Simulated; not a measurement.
# CH₉GeN₃: a spread of methods and bases

Aim: run CH₉GeN₃ under a spread of inputs, and see what each costs and gives.

The runs use an electronic-structure code, Gaussian basis; the settings change from run to run.

## Step 1: The geometry

The structure was relaxed beforehand with PBE0-D4 in a triple-zeta def2 set.

SMILES `[CH3][Ge]([NH2])([NH2])[NH2]`, 14 atoms, charge 0, spin multiplicity 1.

Atoms are counted from 1 here; the program's logs count them from 0.

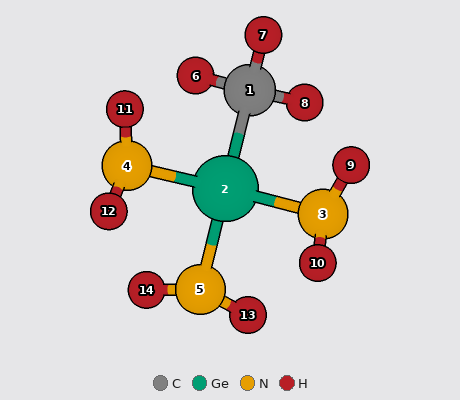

The structure; carbon grey, germanium teal, nitrogen amber, hydrogen red; atoms are numbered from 1 in the order of the file.

## Step 2: revPBE0/def2-SVPD

Options: D3(BJ) with three-body dispersion.

in.yaml

```yaml
crystal:
  periodic: [false, false, false]
  atoms:
    - {symbol: C, position_ang: [-1.638139, 0.709702, 0.163268]}
    - {symbol: Ge, position_ang: [0.142892, -0.046818, -0.044537]}
    - {symbol: N, position_ang: [1.197822, 0.703388, 1.263033]}
    - {symbol: N, position_ang: [-0.060977, -1.872561, -0.146656]}
    - {symbol: N, position_ang: [1.103470, 0.312556, -1.559303]}
    - {symbol: H, position_ang: [-2.286190, 0.366226, -0.643755]}
    - {symbol: H, position_ang: [-2.081007, 0.405540, 1.114329]}
    - {symbol: H, position_ang: [-1.585894, 1.798737, 0.140424]}
    - {symbol: H, position_ang: [0.816844, 0.683108, 2.198084]}
    - {symbol: H, position_ang: [2.146981, 0.357429, 1.286141]}
    - {symbol: H, position_ang: [-0.635697, -2.289866, 0.571225]}
    - {symbol: H, position_ang: [0.805370, -2.388028, -0.216527]}
    - {symbol: H, position_ang: [1.356292, 1.281764, -1.684177]}
    - {symbol: H, position_ang: [0.705132, -0.050277, -2.412848]}
basis:
  gaussian: {orbitals: def2-SVPD}
hamiltonian: {xc: {name: revPBE0}, dispersion: d3bjatm}
```

On the command line:

```
> dft run in.yaml --threads 4 --pin off --events-out ev --progress --plain --max-ram 11315MiB
```

The log of the run:

```text
Functional definition: revPBE0
  name "revPBE0"
  cite "Zhang & Yang, Phys. Rev. Lett. 80, 890 (1998) doi:10.1103/PhysRevLett.80.890"
  cite "Adamo & Barone, J. Chem. Phys. 110, 6158 (1999) doi:10.1063/1.478522"
  cite "Perdew, Burke & Ernzerhof, Phys. Rev. Lett. 77, 3865 (1996) doi:10.1103/PhysRevLett.77.3865"
  parameter a = 0.25
  parameter kappa = 1.245
  parameter beta = 0.06672455060314922
  exchange = (1 - a)*pbe_x(kappa = kappa, mu = beta*pi^2/3) + a*exact_x
  correlation = pbe_c(beta = beta)
1714 factors; their error is unknown
mean field evaluation 1: about -62140.8817 eV, gradient 8.8e1 eV
mean field evaluation 2: about -62127.8326 eV, gradient 1.1e2 eV
mean field evaluation 4: about -62156.3268 eV, gradient 4.7e0 eV
mean field evaluation 8: about -62156.3805 eV, gradient 9.4e-2 eV
mean field evaluation 16: about -62156.5408 eV, gradient 2.2e-5 eV
mean field -62156.54077488 eV, -2284.2107422601 hartree, gradient 2.2e-5 eV, S^2 0.000000; 0 other end points of the search recorded, 0 dependent functions left out
reference -62156.54082234 eV, -2284.2107440045 hartree; 34, 34 occupied and 156, 156 virtual orbitals, 1714 factors
Total energy: -62157.15190655 eV, -2284.2332009349 hartree
```

Wall time 3 s (4 threads of Arm Neoverse V2, shared host); peak memory 0.64 GiB.

## Step 3: BLYP/def2-mTZVP

This run has atoms shaken by 0.03 Å, D3(BJ) dispersion.

in.yaml

```yaml
crystal:
  periodic: [false, false, false]
  atoms:
    - {symbol: C, position_ang: [-1.596632, 0.709375, 0.183261]}
    - {symbol: Ge, position_ang: [0.072921, -0.005894, -0.068541]}
    - {symbol: N, position_ang: [1.180205, 0.704984, 1.265400]}
    - {symbol: N, position_ang: [-0.074923, -1.830690, -0.168101]}
    - {symbol: N, position_ang: [1.102329, 0.343211, -1.555617]}
    - {symbol: H, position_ang: [-2.315003, 0.355214, -0.656406]}
    - {symbol: H, position_ang: [-2.092338, 0.410451, 1.088687]}
    - {symbol: H, position_ang: [-1.580941, 1.784267, 0.134918]}
    - {symbol: H, position_ang: [0.833203, 0.662620, 2.193056]}
    - {symbol: H, position_ang: [2.170771, 0.313607, 1.270751]}
    - {symbol: H, position_ang: [-0.642989, -2.240904, 0.565907]}
    - {symbol: H, position_ang: [0.790929, -2.416895, -0.212874]}
    - {symbol: H, position_ang: [1.351893, 1.233160, -1.723025]}
    - {symbol: H, position_ang: [0.724049, -0.071077, -2.437666]}
basis:
  gaussian: {orbitals: def2-mTZVP}
hamiltonian: {xc: {name: BLYP}, dispersion: d3bj}
```

Same command.

The log of the run:

```text
Functional definition: BLYP
  name "BLYP"
  cite "Becke, Phys. Rev. A 38, 3098 (1988) doi:10.1103/PhysRevA.38.3098"
  cite "Lee, Yang & Parr, Phys. Rev. B 37, 785 (1988) doi:10.1103/PhysRevB.37.785"
  parameter beta = 0.0042
  parameter a = 0.04918
  parameter b = 0.132
  parameter c = 0.2533
  parameter d = 0.349
  exchange = b88_x(beta = beta)
  correlation = lyp_c(a = a, b = b, c = c, d = d)
1337 factors; their error is unknown
mean field evaluation 1: about -62138.1158 eV, gradient 1.4e2 eV
mean field evaluation 2: about -62023.0834 eV, gradient 2.3e2 eV
mean field evaluation 4: about -62171.9400 eV, gradient 3.0e1 eV
mean field evaluation 8: about -62173.7552 eV, gradient 4.0e-1 eV
mean field evaluation 16: about -62173.6959 eV, gradient 4.3e-4 eV
mean field -62173.69586318 eV, -2284.8411801273 hartree, gradient 3.3e-5 eV, S^2 0.000000; 0 other end points of the search recorded, 0 dependent functions left out
reference -62173.69625600 eV, -2284.8411945632 hartree; 34, 34 occupied and 105, 105 virtual orbitals, 1337 factors
Total energy: -62174.31261430 eV, -2284.8638453127 hartree
```

Wall time 1.4 s (4 threads of Arm Neoverse V2, shared host); peak memory 0.64 GiB.

## Step 4: B2GP-PLYP/aug-pcseg-2

This run has multiplicity 3, atoms shaken by 0.15 Å, relativity set to scalar.

in.yaml

```yaml
crystal:
  periodic: [false, false, false]
  atoms:
    - {symbol: C, position_ang: [-1.499840, 0.641882, 0.146151]}
    - {symbol: Ge, position_ang: [0.080968, 0.075107, -0.345596]}
    - {symbol: N, position_ang: [1.306801, 0.898687, 1.443078]}
    - {symbol: N, position_ang: [0.182238, -1.664972, 0.136335]}
    - {symbol: N, position_ang: [1.257539, 0.448459, -1.658549]}
    - {symbol: H, position_ang: [-2.527513, 0.605079, -0.799540]}
    - {symbol: H, position_ang: [-2.213997, 0.251498, 1.479668]}
    - {symbol: H, position_ang: [-1.630287, 1.815168, 0.222033]}
    - {symbol: H, position_ang: [0.895430, 0.709740, 2.689376]}
    - {symbol: H, position_ang: [2.273624, 0.448337, 1.472391]}
    - {symbol: H, position_ang: [-0.578352, -2.242377, 0.355560]}
    - {symbol: H, position_ang: [0.808581, -1.979023, -0.087176]}
    - {symbol: H, position_ang: [1.079232, 1.366082, -1.620961]}
    - {symbol: H, position_ang: [0.663701, 0.106543, -2.215681]}
basis:
  gaussian: {orbitals: aug-pcseg-2}
magnetization: {spin_polarized: true, initial_magnetization: 2}
hamiltonian: {xc: {name: B2GP-PLYP}, pseudopotentials: {relativity: scalar}}
output: {forces: true}
```

Launched as before.

The log of the run, cut to the lines that bear on the results:

```text
Functional definition: B2GP-PLYP
  name "B2GP-PLYP"
  cite "Karton, Tarnopolsky, Lamère, Schatz & Martin, J. Phys. Chem. A 112, 12868 (2008) doi:10.1021/jp801805p"
  cite "Becke, Phys. Rev. A 38, 3098 (1988) doi:10.1103/PhysRevA.38.3098"
  cite "Lee, Yang & Parr, Phys. Rev. B 37, 785 (1988) doi:10.1103/PhysRevB.37.785"
[...]
2679 factors; integrals over basis functions are off by at most 1.1e-3 eV
[...]
mean field -62602.98885790 eV, -2300.6174066977 hartree, gradient 9.5e-6 eV, S^2 2.021799; 2 other end points of the search recorded, 0 dependent functions left out
13 core orbitals not correlated: weight in the atoms' cores, before any rotation towards them, 1.000 or more for the frozen orbitals, at most 0.000 for the correlated occupied ones
reference -62602.98900713 eV, -2300.6174121819 hartree; 22, 20 occupied and 415, 417 virtual orbitals, 2679 factors
[...]
Atom 4 at     1.257539     0.448459    -1.658549 Å, force     5.947116    -0.914927     5.529018 eV/Å
Atom 5 at    -2.527513     0.605079    -0.799540 Å, force     3.251280    -0.552996     2.463869 eV/Å
Atom 6 at    -2.213997     0.251498     1.479668 Å, force     1.948513     0.582923    -2.952222 eV/Å
Atom 7 at    -1.630287     1.815168     0.222033 Å, force     0.828313    -2.426510     0.176424 eV/Å
Atom 8 at     0.895430     0.709740     2.689376 Å, force     1.143907     0.817508    -3.688517 eV/Å
Atom 9 at     2.273624     0.448337     1.472391 Å, force    -1.081693     0.876682    -0.022358 eV/Å
Atom 10 at    -0.578352    -2.242377     0.355560 Å, force    -0.862929    -0.373106     0.431068 eV/Å
Atom 11 at     0.808581    -1.979023    -0.087176 Å, force    27.043986   -14.402863    -9.470993 eV/Å
Atom 12 at     1.079232     1.366082    -1.620961 Å, force    -0.013994     4.740967    -0.617244 eV/Å
Atom 13 at     0.663701     0.106543    -2.215681 Å, force    -5.067697    -3.409770    -7.458094 eV/Å
Dipole moment:     0.174202    -0.234064    -0.204902 e Å
```

Wall time 5.1 min (4 threads of Arm Neoverse V2, shared host); peak memory 4 GiB.

Largest force 32.071 eV/Å, dipole 1.71 D, ⟨S²⟩ 2.022.

## Step 5: PBE0-DH/aug-pcseg-2

This run has a grid of angular degree 47.

in.yaml

```yaml
crystal:
  periodic: [false, false, false]
  atoms:
    - {symbol: C, position_ang: [-1.638139, 0.709702, 0.163268]}
    - {symbol: Ge, position_ang: [0.142892, -0.046818, -0.044537]}
    - {symbol: N, position_ang: [1.197822, 0.703388, 1.263033]}
    - {symbol: N, position_ang: [-0.060977, -1.872561, -0.146656]}
    - {symbol: N, position_ang: [1.103470, 0.312556, -1.559303]}
    - {symbol: H, position_ang: [-2.286190, 0.366226, -0.643755]}
    - {symbol: H, position_ang: [-2.081007, 0.405540, 1.114329]}
    - {symbol: H, position_ang: [-1.585894, 1.798737, 0.140424]}
    - {symbol: H, position_ang: [0.816844, 0.683108, 2.198084]}
    - {symbol: H, position_ang: [2.146981, 0.357429, 1.286141]}
    - {symbol: H, position_ang: [-0.635697, -2.289866, 0.571225]}
    - {symbol: H, position_ang: [0.805370, -2.388028, -0.216527]}
    - {symbol: H, position_ang: [1.356292, 1.281764, -1.684177]}
    - {symbol: H, position_ang: [0.705132, -0.050277, -2.412848]}
basis:
  gaussian: {orbitals: aug-pcseg-2, final_grid: {core_spheres: 20, valence_spheres: 16, degree: 47}}
hamiltonian: {xc: {name: PBE0-DH}}
```

Same command.

The log of the run, cut to the lines that bear on the results:

```text
Functional definition: PBE0-DH
  name "PBE0-DH"
  cite "Brémond & Adamo, J. Chem. Phys. 135, 024106 (2011) doi:10.1063/1.3604569"
  cite "Perdew, Burke & Ernzerhof, Phys. Rev. Lett. 77, 3865 (1996) doi:10.1103/PhysRevLett.77.3865"
[...]
2683 factors; integrals over basis functions are off by at most 9.5e-4 eV
[...]
mean field -62156.31293566 eV, -2284.2023693233 hartree, gradient 6.3e-6 eV, S^2 0.000000; 0 other end points of the search recorded, 0 dependent functions left out
13 core orbitals not correlated: weight in the atoms' cores, before any rotation towards them, 1.000 or more for the frozen orbitals, at most 0.000 for the correlated occupied ones
reference -62156.31297336 eV, -2284.2023707088 hartree; 21, 21 occupied and 416, 416 virtual orbitals, 2683 factors
second order -34.54142627 eV of doubles, -0.00000000 eV of singles
Total energy: -62160.63065164 eV, -2284.3610424591 hartree
```

It took 43 s on 4 threads of Arm Neoverse V2, shared host; peak memory 3.2 GiB.

## Step 6: LC-wPBE/ANO-RCC-VTZP

This run has density fitting with cc-pVTZ-jkfit.

in.yaml, as its differences from that of step 5:

```diff
@@ -18,3 +18,3 @@
 basis:
-  gaussian: {orbitals: aug-pcseg-2, final_grid: {core_spheres: 20, valence_spheres: 16, degree: 47}}
-hamiltonian: {xc: {name: PBE0-DH}}
+  gaussian: {orbitals: ANO-RCC-VTZP, fitting: {mean_field: cc-pVTZ-jkfit}}
+hamiltonian: {xc: {name: LC-wPBE}}
```

Same command.

The log of the run, cut to the lines that bear on the results:

```text
Functional definition: LC-wPBE
  name "LC-wPBE"
  cite "Vydrov & Scuseria, J. Chem. Phys. 125, 234109 (2006) doi:10.1063/1.2409292"
  cite "Heyd & Scuseria, J. Chem. Phys. 120, 7274 (2004) doi:10.1063/1.1668634"
  cite "Ernzerhof & Perdew, J. Chem. Phys. 109, 3313 (1998) doi:10.1063/1.476928"
  cite "Perdew, Burke & Ernzerhof, Phys. Rev. Lett. 77, 3865 (1996) doi:10.1103/PhysRevLett.77.3865"
  parent pbe
[...]
793 factors; integrals over basis functions are off by at most 5.0e-1 eV
793 factors; integrals over basis functions are off by at most 5.6e-3 eV
[...]
mean field -62763.46793198 eV, -2306.5149038938 hartree, gradient 2.7e-5 eV, S^2 0.000000; 0 other end points of the search recorded, 0 dependent functions left out
reference -62763.46793199 eV, -2306.5149038942 hartree; 34, 34 occupied and 255, 255 virtual orbitals, 793 factors
Total energy: -62763.46793199 eV, -2306.5149038942 hartree
Relativity: scalar
```

Run time: 8.5 s. Hardware: 4 threads of Arm Neoverse V2, shared host; peak memory 1.1 GiB.

[end of part 1 of 2]
